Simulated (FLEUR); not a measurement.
# Energy of HfRu along an even scaling of the cell

System: HfRu (2 atoms in the cell).
Method: Kohn-Sham DFT of a periodic cell, PBE, all-electron, no spin polarisation (FLEUR MaX-R8.1 (later development tree)).

The 7 runs differ only in the geometry, by an even scaling of the cell at fixed fractional positions. The structure derives from an entry of the Crystallography Open Database.

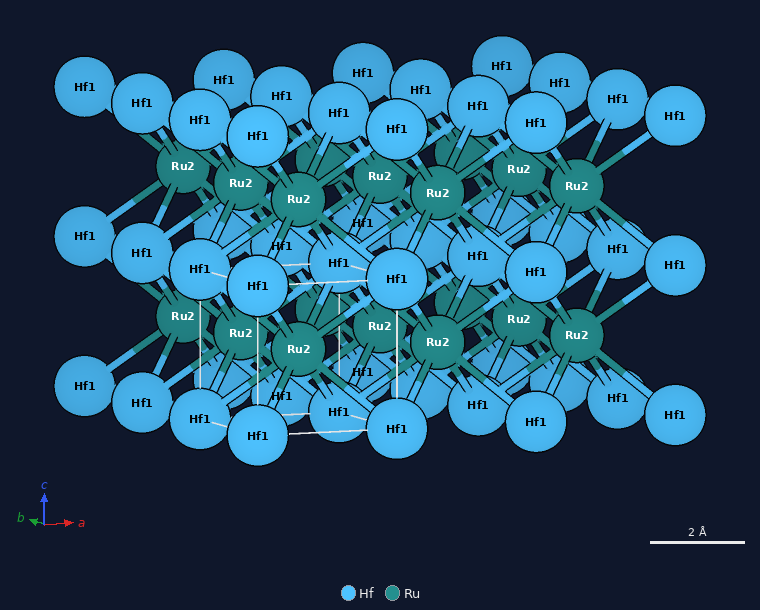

Figure 1. The structure of run 4 (ball-and-stick view of the cell of the calculation, repeated 3 × 3 × 2, seen slightly off an axis; atoms are numbered from 1 in the order of the input).

### Input of run 4
```
<?xml version="1.0" encoding="UTF-8" standalone="no"?>
<fleurInput fleurInputVersion="0.39">
   <comment>
      HfRu                                                                                                
   </comment>
   <calculationSetup>
      <cutoffs Kmax="4.22" Gmax="13.1" GmaxXC="13.1" numbands="0"/>
      <scfLoop itmax="60" minDistance="0.00001" maxIterBroyd="15" imix="Anderson" alpha="0.05" precondParam="0.0" spinf="2.0" sdNocoIR="T"/>
      <coreElectrons ctail="T" frcor="F" kcrel="0" coretail_lmax="0"/>
      <xcFunctional name="pbe" relativisticCorrections="F"/>
      <magnetism jspins="1"/>
      <soc l_soc="F" theta="0.0" phi="0.0" spav="F"/>
      <expertModes spex="0" secvar="F"/>
      <geometryOptimization l_f="T" forcealpha="1.0" forcemix="BFGS" epsdisp="0.0005" epsforce="0.0002"/>
      <ldaU l_linMix="F" mixParam="0.05" spinf="1.0"/>
   </calculationSetup>
   <cell>
      <bzIntegration valenceElectrons="42.0" mode="hist" fermiSmearingEnergy="0.00183747">
         <kPointListSelection listName="default-1"/>
         <!-- k-points included here -->
         <xi:include xmlns:xi="http://www.w3.org/2001/XInclude" href="kpts.xml"> </xi:include>
      </bzIntegration>
      <!-- symmetry operations included here -->
      <xi:include xmlns:xi="http://www.w3.org/2001/XInclude" href="sym.xml"> </xi:include>
      <bulkLattice scale="1.0">
         <bravaisMatrix>
            <row-1>    6.1094845608317998     0.0000000000000000     0.0000000000000000</row-1>
            <row-2>    0.0000000000000000     6.1094845608317998     0.0000000000000000</row-2>
            <row-3>    0.0000000000000000     0.0000000000000000     6.1094845608317998</row-3>
         </bravaisMatrix>
      </bulkLattice>
   </cell>
   <atomSpecies>
      <species name="Hafnium (Hf)" element="Hf" atomicNumber="72">
         <mtSphere radius="2.43" gridPoints="829" logIncrement="0.016"/>
         <atomicCutoffs lmax="10" lnonsphr="8"/>
         <electronConfig flipSpins="F">
            <coreConfig>(1s1/2) (2s1/2) (2p1/2) (2p3/2) (3s1/2) (3p1/2) (3p3/2) (4s1/2) (3d3/2) (3d5/2) (4p1/2) (4p3/2) (4d3/2) (4d5/2)</coreConfig>
            <valenceConfig>(5s1/2) (5p1/2) (5p3/2) (6s1/2) (4f5/2) (4f7/2) (5d3/2) (5d5/2)</valenceConfig>
            <stateOccupation state="(5d3/2)" spinUp="0.400000" spinDown="0.400000"/>
            <stateOccupation state="(5d5/2)" spinUp="0.600000" spinDown="0.600000"/>
         </electronConfig>
         <energyParameters s="6" p="6" d="5" f="4"/>
         <lo type="SCLO" l="0" n="5" eDeriv="0"/>
         <lo type="SCLO" l="1" n="5" eDeriv="0"/>
         <lo type="SCLO" l="2" n="5" eDeriv="2"/>
         <lo type="SCLO" l="3" n="4" eDeriv="2"/>
      </species>
      <species name="Ruthenium (Ru)" element="Ru" atomicNumber="44">
         <mtSphere radius="2.32" gridPoints="791" logIncrement="0.016"/>
         <atomicCutoffs lmax="10" lnonsphr="8"/>
         <electronConfig flipSpins="F">
            <coreConfig>(1s1/2) (2s1/2) (2p1/2) (2p3/2) (3s1/2) (3p1/2) (3p3/2) (3d3/2) (3d5/2)</coreConfig>
            <valenceConfig>(4s1/2) (4p1/2) (4p3/2) (5s1/2) (4d3/2) (4d5/2)</valenceConfig>
            <stateOccupation state="(5s1/2)" spinUp="0.500000" spinDown="0.500000"/>
            <stateOccupation state="(4d3/2)" spinUp="1.400000" spinDown="1.400000"/>
            <stateOccupation state="(4d5/2)" spinUp="2.100000" spinDown="2.100000"/>
         </electronConfig>
         <energyParameters s="5" p="5" d="4" f="4"/>
         <lo type="SCLO" l="0" n="4" eDeriv="0"/>
         <lo type="SCLO" l="1" n="4" eDeriv="0"/>
         <lo type="SCLO" l="1" n="4" eDeriv="1"/>
         <lo type="SCLO" l="2" n="4" eDeriv="2"/>
         <lo type="SCLO" l="3" n="4" eDeriv="2"/>
      </species>
   </atomSpecies>
   <atomGroups>
      <atomGroup species="Hafnium (Hf)">
         <relPos label="                   1">.0000000000 .0000000000 .0000000000</relPos>
         <force calculate="T" relaxXYZ="TTT"/>
      </atomGroup>
      <atomGroup species="Ruthenium (Ru)">
         <relPos label="                   2">1.000/2.000 1.000/2.000 1.000/2.000</relPos>
         <force calculate="T" relaxXYZ="TTT"/>
      </atomGroup>
   </atomGroups>
   <output dos="F" band="F" slice="F">
      <checks vchk="F" cdinf="F"/>
      <bandDOS minEnergy="-.5*Htr" maxEnergy="0.5*Htr" sigma="0.015" storeEVData="T"/>
      <vacuumDOS vacdos="F" integ="F" star="F" nstars="0" locx1="0.0" locy1="0.0" locx2="0.0" locy2="0.0" nstm="0" tworkf="0.0"/>
      <unfoldingBand unfoldBand="F" supercellX="1" supercellY="1" supercellZ="1"/>
      <plotting iplot="0" polar="F">
         <plot TwoD="T" vec1="  1.0  0.0  0.0" vec2="  0.0  1.0  0.0" vec3="  0.0  0.0  1.0" zero="  0.0  0.0  0.0" file="plot"/>
      </plotting>
      <chargeDensitySlicing numkpt="0" minEigenval="0.0" maxEigenval="0.0" nnne="0" pallst="F"/>
      <specialOutput eonly="F"/>
      <moessbauerParams electricFieldGradient="T" isomerShift="T" coreHyperfine="T" valenceHyperfine="T"/>
      <magneticCircularDichroism mcd="F" energyLo="-10.0" energyUp="0.0"/>
   </output>
  <!-- We include the file relax.xml here to enable relaxations (see documentation) -->
  <xi:include xmlns:xi="http://www.w3.org/2001/XInclude" href="relax.xml"> <xi:fallback/> </xi:include>
</fleurInput>
```

Command:
```bash
inpgen -f crystal.txt -profile fastHighL; fleur_MPI
```

Run 5 has the same physical settings and fractional positions; its lattice vectors (Å) are:
```
   3.254411    0.000000    0.000000
   0.000000    3.254411    0.000000
   0.000000    0.000000    3.254411
```

### Results, with one run withheld

```csv
run,volume per atom (Å³),"free energy per atom, from the lowest run given (meV)"
1,15.882,61.29
2,16.220,30.64
3,16.558,10.52
4,16.896,0.00
5,17.234,?
6,17.572,4.75
7,17.910,18.40
```

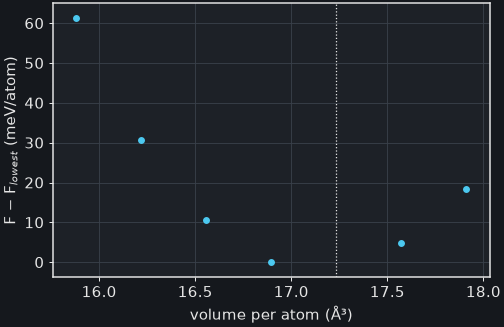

Figure 2. Free energy per atom of the runs given; the dotted line marks run 5.

Estimate the energy of run 5 from the others.

A cubic polynomial in V^(−2/3) (the Birch–Murnaghan form), fitted to the 6 runs given, misses them by at most 0.04 meV per atom. With x = V^(−2/3) − 0.15236 Å⁻², it reads F = 1.7176 + 3954.7 x + 1.0453e+06 x² − 1.3977e+06 x³ (meV per atom). At run 5 it gives −1.64 meV per atom, and the run itself gives −1.51. The fit has its minimum at 17.132 Å³ per atom, where V d²F/dV² gives 198 GPa: the bulk modulus at this level, since symmetry fixes the shape and the positions.

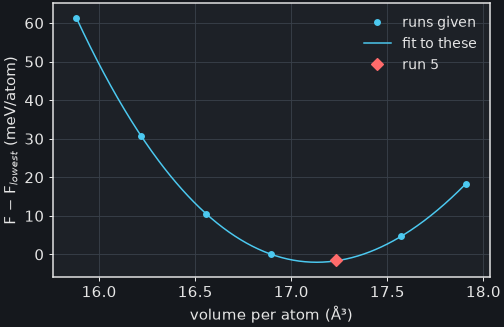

Figure 3. The fit and the withheld run.

### Output (run 5)
```
Welcome to FLEUR        (www.flapw.de)
      MaX-Release 8.1          (www.max-centre.eu)

 ========== k-point set info ==========
 Selected k-point list: default-1
 k-point list type: mesh
 8 x 8 x 8
 Number of k points: 35

 ------------Calculation Setup---------------------------
 Number of MPI-tasks      :            1
 Number of PE/node        :            1
 Number of OMP-threads    :            1
 Most efficient MPI parallelization for:
           1           5           7          35
 Additional eigenvalue parallelization possible
 Number of basis functions:          375
 Approximate size of matrices (H+S) per k-point:         0.002 GB
 --------------------------------------------------------

 Iteration:     1   Distance:      17.19263079 me/bohr^3

 Iteration:     2   Distance:      14.37451939 me/bohr^3

 Iteration:     3   Distance:       7.76400819 me/bohr^3

 Iteration:     4   Distance:       7.99588858 me/bohr^3

 Iteration:     5   Distance:       6.37731986 me/bohr^3

 Iteration:     6   Distance:       1.85992447 me/bohr^3

 Iteration:     7   Distance:       1.93531062 me/bohr^3

 Iteration:     8   Distance:       0.29079550 me/bohr^3

 Iteration:     9   Distance:       0.68873220 me/bohr^3

 Iteration:    10   Distance:       0.03987088 me/bohr^3

 Iteration:    11   Distance:       0.07098183 me/bohr^3

 Iteration:    12   Distance:       0.01897173 me/bohr^3

 Iteration:    13   Distance:       0.00812196 me/bohr^3

 Iteration:    14   Distance:       0.00047515 me/bohr^3

 Iteration:    15   Distance:       0.00054375 me/bohr^3

 Iteration:    16   Distance:       0.00040570 me/bohr^3

 Iteration:    17   Distance:       0.00026207 me/bohr^3

 Iteration:    18   Distance:       0.00009338 me/bohr^3

 Iteration:    19   Distance:       0.00003414 me/bohr^3

 Iteration:    20   Distance:       0.00000601 me/bohr^3

 ********************************************************************
 Run finished successfully
 Stop message:
   all done
 ********************************************************************
```

Notes: Spin–orbit coupling is left out, which matters for Hf.

Wall times with 2 atoms in the input: PBE equation of state (6 runs), 33 to 39 s each; PBE single point, 61 s. They ran on one thread of Arm Neoverse V2. The times give a sense of scale, and aren't a controlled comparison. The hosts were shared with other jobs, which can slow a run.
